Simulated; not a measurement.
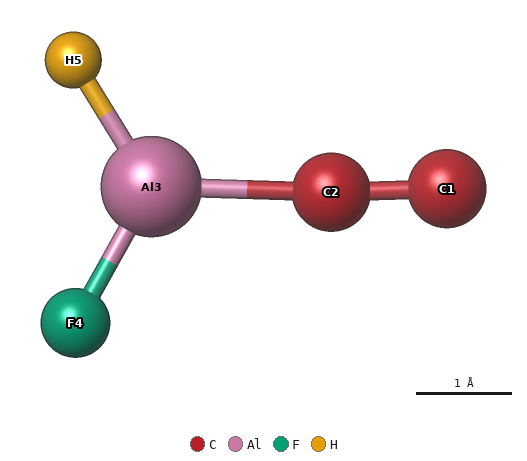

*The structure as given in the input (ball-and-stick view, seen at a tilt; atoms are numbered from 1 in the order of the input). Sticks mark near contacts.*

**Single-point calculation of C$_{2}$HAlF**

- system: C$_{2}$HAlF, multiplicity 2
- method: UHF-CCSD(T), frozen core/def2-TZVPP

The geometry was changed on purpose from one at this level: PBE0-D4/def2-TZVP.

## Input
```yaml
crystal:
  periodic: [false, false, false]
  atoms:
    - {symbol: C, position_ang: [0.830241, -1.657156, 1.579583]}
    - {symbol: C, position_ang: [0.390746, -0.845288, 0.785705]}
    - {symbol: Al, position_ang: [-0.196964, 0.483027, -0.433395]}
    - {symbol: F, position_ang: [-1.649686, 0.247633, -1.163639]}
    - {symbol: H, position_ang: [0.625663, 1.771786, -0.768255]}
basis:
  gaussian: {orbitals: def2-TZVPP}
magnetization: {spin_polarized: true, initial_magnetization: 1}
correlation: {method: ccsd_t}
scf: {omitted_lower_state_checks: [cluster_reference]}
```

Launched with:
```bash
dft run in.yaml --threads 2 --pin off --events-out ev --progress --plain --max-ram 4352MiB
```

## Output
```
Functional definition: HF
  name "HF"
  cite "Fock, Z. Phys. 61, 126 (1930) doi:10.1007/BF01340294"
  parent pbe
  exchange = exact_x
  correlation = 0
these checks for a lower state are left out or cut short: cluster_reference
929 factors; integrals over basis functions are off by at most 1.3e-3 eV
mean field evaluation 1: about -11361.3404 eV, gradient 2.7e1 eV
mean field evaluation 2: about -11361.3501 eV, gradient 2.7e1 eV
mean field evaluation 4: about -11365.4143 eV, gradient 4.0e0 eV
mean field evaluation 8: about -11365.9990 eV, gradient 1.1e0 eV
mean field evaluation 16: about -11366.1776 eV, gradient 9.9e-6 eV
mean field evaluation 32: about -11365.7626 eV, gradient 2.1e-2 eV
mean field -11366.17763243 eV, -417.6993237198 hartree, gradient 9.9e-6 eV, S^2 1.174701; 4 other end points of the search recorded, 0 dependent functions left out
8 core orbitals not correlated: weight in the atoms' cores, before any rotation towards them, 1.000 or more for the frozen orbitals, at most 0.000 for the correlated occupied ones
reference -11366.17763243 eV, -417.6993237198 hartree; 10, 9 occupied and 131, 132 virtual orbitals, 929 factors
second order -15.02542130 eV of doubles, -0.00000000 eV of singles
cycle   1  -15.17907388 eV  change   -1.5e-1 eV  update   1.2e-1
cycle   2  -15.71940356 eV  change   -5.4e-1 eV  update   5.8e-2
cycle   3  -16.02415643 eV  change   -3.0e-1 eV  update   4.5e-2
cycle   4  -16.09233534 eV  change   -6.8e-2 eV  update   2.3e-2
cycle   5  -16.10608129 eV  change   -1.4e-2 eV  update   9.7e-3
cycle   6  -16.11298107 eV  change   -6.9e-3 eV  update   3.8e-3
cycle   7  -16.11575329 eV  change   -2.8e-3 eV  update   2.1e-3
cycle   8  -16.11580748 eV  change   -5.4e-5 eV  update   1.1e-3
cycle   9  -16.11648448 eV  change   -6.8e-4 eV  update   6.1e-4
cycle  10  -16.11669893 eV  change   -2.1e-4 eV  update   3.6e-4
cycle  11  -16.11683105 eV  change   -1.3e-4 eV  update   2.8e-4
cycle  12  -16.11700203 eV  change   -1.7e-4 eV  update   2.4e-4
cycle  13  -16.11693262 eV  change    6.9e-5 eV  update   2.0e-4
cycle  14  -16.11692803 eV  change    4.6e-6 eV  update   1.2e-4
cycle  15  -16.11694094 eV  change   -1.3e-5 eV  update   5.5e-5
cycle  16  -16.11693694 eV  change    4.0e-6 eV  update   3.0e-5
cycle  17  -16.11695426 eV  change   -1.7e-5 eV  update   1.9e-5
cycle  18  -16.11696958 eV  change   -1.5e-5 eV  update   1.1e-5
cycle  19  -16.11697723 eV  change   -7.7e-6 eV  update   5.3e-6
```

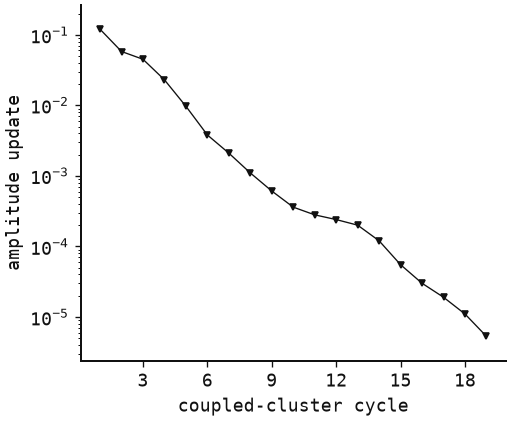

*Convergence of the coupled-cluster equations: amplitude update against the coupled-cluster cycle.*

The residual falls at every step.

```
perturbative correction -0.67916379 eV, -0.0249588088 hartree
Total energy: -11382.97377344 eV, -418.3165705173 hartree
Checks for a lower state left out: cluster_reference
```

## Results in brief

| quantity | value |
| --- | --- |
| outcome | converged |
| total energy | −11382.9738 eV |
| mean-field energy | −11366.1776 eV |
| CCSD correlation | −16.1170 eV |
| (T) correction | −0.6792 eV |
| T1 diagnostic | 0.050 |
| ⟨S²⟩ | 1.175 |
| SCF solution under orbital rotations | stable |
| hardware | 2 threads of Arm Neoverse V1, 23 GiB of memory available, shared host |
| wall time | 1.7 min (CPU time 3.4 min) |
| peak memory | 2.2 GiB |

## Remarks

⟨S²⟩ is 1.17 against 0.75 for a pure state: the solution is spin-contaminated.
